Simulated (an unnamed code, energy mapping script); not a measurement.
# EuS: energy mapping under LDA+U (6 eV), part 2 of 2

How strongly do the moments of EuS couple under LDA+U (6 eV)? The plan is to run several orders and fit a Heisenberg model.

LDA with U = 6 eV on Eu f, ortho-atomic projectors; plane waves, U on orthogonalised atomic orbitals unless named otherwise, collinear spin, no spin–orbit coupling.

So far. Step 10 (Run 8 (uncompensated ++−; cell D, 6 atoms)): The run ends ferrimagnetic, 5.46 meV a magnetic atom above the parallel order of its cell. Step 11 (Order 9: parallel, cell E of 6 atoms): The run ends ferromagnetic. For each magnetic atom its energy differs from the parallel run of the first cell by -0.12 meV, an error that one common reference would have brought in.

The database entry behind the starting cell differs from later determinations by our own check (0.1 to 0.3 % short, probably kX units), so it need not match the best structure at ambient conditions.

## Step 12: Uncompensated ++− start in cell E (6 atoms)

This order reverses 5.33 of the 12 neighbours at 4.21 Å, 1.33 of the 6 neighbours at 5.96 Å and 16 of the 24 neighbours at 7.30 Å, counted for an average magnetic atom.

input.yaml

```yaml
crystal:
  lattice:
    - [0.0, 2.9785, 2.9785]
    - [0.0, 2.9785, -2.9785]
    - [-8.9355, -2.9785, 0.0]
  atoms:
    - { symbol: Eu, position: [0.0, 0.0, 0.0], spin: 7.0 }
    - { symbol: Eu, position: [0.333333333, 0.333333333, 0.666666667], spin: 7.0 }
    - { symbol: Eu, position: [0.666666667, 0.666666667, 0.333333333], spin: -7.0 }
    - { symbol: S, position: [0.833333333, 0.833333333, 0.666666667] }
    - { symbol: S, position: [0.166666667, 0.166666667, 0.333333333] }
    - { symbol: S, position: [0.5, 0.5, 0.0] }
magnetization:
  spin_polarized: true
kpoints:
  mp_grid: { grid: [6, 6, 6] }
hamiltonian:
  xc: lda
  hubbard:
    sites:
      - { species: Eu, l: f, u_eff: 6.0 }
      - { site: 0, l: f, u_eff: 6.0, starting_ns: [{ spin: up, occupation_matrix: eu1_major }, { spin: down, occupation_matrix: eu1_minor }] }
      - { site: 1, l: f, u_eff: 6.0, starting_ns: [{ spin: up, occupation_matrix: eu1_major }, { spin: down, occupation_matrix: eu1_minor }] }
      - { site: 2, l: f, u_eff: 6.0, starting_ns: [{ spin: up, occupation_matrix: eu1_minor }, { spin: down, occupation_matrix: eu1_major }] }
    projectors: ortho-atomic
    occupation_matrices:
      eu1_major:
        matrix:
          - [0.991, 0.0, 0.0, 0.0, 0.0, 0.0, 0.0]
          - [0.0, 0.993, 0.0, 0.0, 0.0, 0.001, 0.0]
          - [0.0, 0.0, 0.993, 0.0, 0.0, 0.0, -0.001]
          - [0.0, 0.0, 0.0, 0.994, 0.0, 0.0, 0.0]
          - [0.0, 0.0, 0.0, 0.0, 0.994, 0.0, 0.0]
          - [0.0, 0.001, 0.0, 0.0, 0.0, 0.992, 0.0]
          - [0.0, 0.0, -0.001, 0.0, 0.0, 0.0, 0.992]
      eu1_minor:
        matrix:
          - [0.003, 0.0, 0.0, 0.0, 0.0, 0.0, 0.0]
          - [0.0, 0.002, 0.0, 0.0, 0.0, -0.001, 0.0]
          - [0.0, 0.0, 0.002, 0.0, 0.0, 0.0, 0.001]
          - [0.0, 0.0, 0.0, 0.001, 0.0, 0.0, 0.0]
          - [0.0, 0.0, 0.0, 0.0, 0.001, 0.0, 0.0]
          - [0.0, -0.001, 0.0, 0.0, 0.0, 0.002, 0.0]
          - [0.0, 0.0, 0.001, 0.0, 0.0, 0.0, 0.002]
scf:
  occupations: { method: fermi_dirac, width: 0.05 }
output:
  eigenvalues: true
```

On the command line:

```sh
dft run input.yaml --threads 4 --pin off --max-ram 8192MiB --backend cpu --events-out ev --progress --plain --runs-dir out
```

Elapsed: 17 s, on 4 threads of Arm Neoverse V2, shared host; peak memory 1 GiB.

The run ends ferrimagnetic, 4.51 meV a magnetic atom above the parallel order of its cell.

## Step 13: Mapping onto a Heisenberg model

Each energy difference is a sum of couplings weighted by the pairs that the order reverses. A few near shells are fitted to the differences by least squares. Energies are those extrapolated to zero occupation width, not the free energies F.

Energies from the parallel order of the same cell:

```tsv
order	atoms	energy (meV a magnetic atom)	moments (μB)	moments kept as typed	opposed neighbours at 4.21, 5.96, 7.30 Å
parallel in cell A	4	0.00	6.87	yes	0, 0, 0
compensated +− in cell A	4	7.02	6.86	yes	8, 0, 16
parallel in cell B	4	0.00	6.87	yes	0, 0, 0
compensated +− in cell B	4	4.15	6.87	yes	6, 6, 12
parallel in cell C	6	0.00	6.87	yes	0, 0, 0
uncompensated ++− in cell C	6	2.81	6.87	yes	4, 4, 12
parallel in cell D	6	0.00	6.87	yes	0, 0, 0
uncompensated ++− in cell D	6	5.46	6.86	yes	6.67, 2.67, 8
parallel in cell E	6	0.00	6.87	yes	0, 0, 0
uncompensated ++− in cell E	6	4.51	6.86	yes	5.33, 1.33, 16
```

Couplings from the energies, with E = −Σ J e·e over ordered pairs:

```tsv
pair	distance (Å)	neighbours	J (meV)
Eu–Eu	4.21	12	0.443
Eu–Eu	5.96	6	-0.0923
Eu–Eu	7.30	24	-5.5e-4
```

Adding the shell at 8.42 Å gives 0.44, -0.093, -9.5e-4 and 0.0074 meV and a mean-field temperature of 37.1 K.

In mean field these couplings order at 36.8 K, at q = 0 (the pattern repeats with the chemical cell).

## Step 14: Ordering temperature by Monte Carlo

Mean field ignores fluctuations and overstates the ordering temperature, so the model is also sampled. The heat capacity peaks where order sets in.

Classical unit spins with these couplings on 8×8×8 copies of a cell that holds the lowest order (512 spins), heat-bath sweeps, cooled from random directions, 1009 sweeps to settle and 3027 measured at each temperature, averaged over 4 runs.

```tsv
T (K)	order along the lowest pattern	net moment	heat capacity (k_B a spin)
4.41	0.95	0.95	1.05
7.54	0.91	0.91	1.08
12.2	0.84	0.84	1.20
15.4	0.79	0.79	1.25
18.5	0.73	0.73	1.39
23.2	0.61	0.61	1.79
26.3	0.48	0.48	2.12
29.5	0.26	0.26	1.57
32.6	0.16	0.16	0.69
37.3	0.10	0.10	0.37
40.4	0.09	0.09	0.27
```

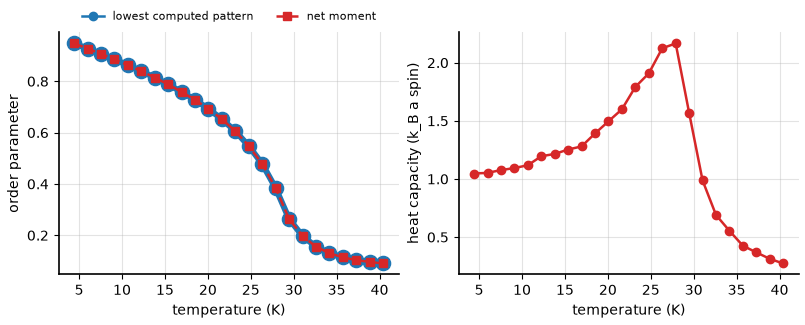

Order parameter and heat capacity against temperature.

The smoothed heat capacity peaks at 26.6 K.

## Step 15: Comparison

The first set of orders, under PBE+U (6 eV), took 12 min of CPU time summed over its finished orders (seed run apart), these 12 min.

```tsv
quantity	this set	first set
J at 4.21 Å, meV	0.443	0.426
J at 5.96 Å, meV	-0.0923	-0.0800
J at 7.30 Å, meV	-5.5e-4	2.3e-4
ordering temperature, mean field, K	36.8	35.9
heat-capacity peak, Monte Carlo, K	26.6	26.2
```

The coupling that led in the first set goes from 0.426 to 0.443 meV.

## Step 16: Summary of results

```
lowest order tried                    : parallel
largest fitted value, Eu–Eu at 4.21 Å : 0.443 meV
ordering temperature, mean field      : 36.8 K
heat-capacity peak, Monte Carlo       : 26.6 K
```

What this shows: Of the orders tried, EuS prefers parallel moments under LDA+U (6 eV), and the heat capacity of the fitted model peaks near 27 K (Monte Carlo, classical spins). The coupling at 4.21 Å is 1.0 times that of the first set, at 0.98 times the CPU time. The largest fitted coupling is the Eu–Eu pair at 4.21 Å, ferromagnetic at 0.44 meV, across a ligand at about 90°. The orders also reverse pairs at 8.42 Å, which are not fitted, so the fitted values hold their part too. With 5 differences for 3 couplings the fit misses by 0.057 meV at most, a small part of the spread. Moments change by under 0.1 % against the parallel run of the same cell, so their size stays put. Monte Carlo puts the peak at 0.72 of the mean-field temperature, since mean field leaves out fluctuations. In tests on simple cubic and body-centred models such peaks lay 5 to 6 % under the bulk value. The parallel order holds 7 μB a magnetic atom, spin 3.5; the common factor (S+1)/S would raise the classical 26.6 K to 34.2 K, a correction that often overshoots. The classical value and the one scaled by (S+1)/S differ by a factor of 1.3, so closeness of either to the measured temperature is partly a matter of convention.

Calculation against experiment:

| quantity | measured | LDA+U (6 eV), Monte Carlo | LDA+U (6 eV), Monte Carlo × (S+1)/S |
| --- | --- | --- | --- |
| ordering temperature (spin model) (K) | 16.2 | 26.6 (+64.2 %) | 34.2 (+111.1 %) |

Measured values from pmc:8786971 (2022).

**Verdict.** The ordering temperature is off by +64.2 % at LDA+U (6 eV), Monte Carlo: a clear miss. No cell relaxation is part of this session.

[Logs and program files are shortened in this print: banners, set-up blocks, solver, clock and traceback lines can be left out without a mark of their own.]

[Logs are printed without paths, hosts, clocks, repeated set-up lines and the standing remarks that a program may print on its own settings, such as how far it seeks lower states.]

[Hosts, paths, dates, database ids (printed as entryN), source tags and the programs' standing remarks are cut or masked in the printed files.]

[Where a cell is said to come from a database of computed structures, the database is the Materials Project.]
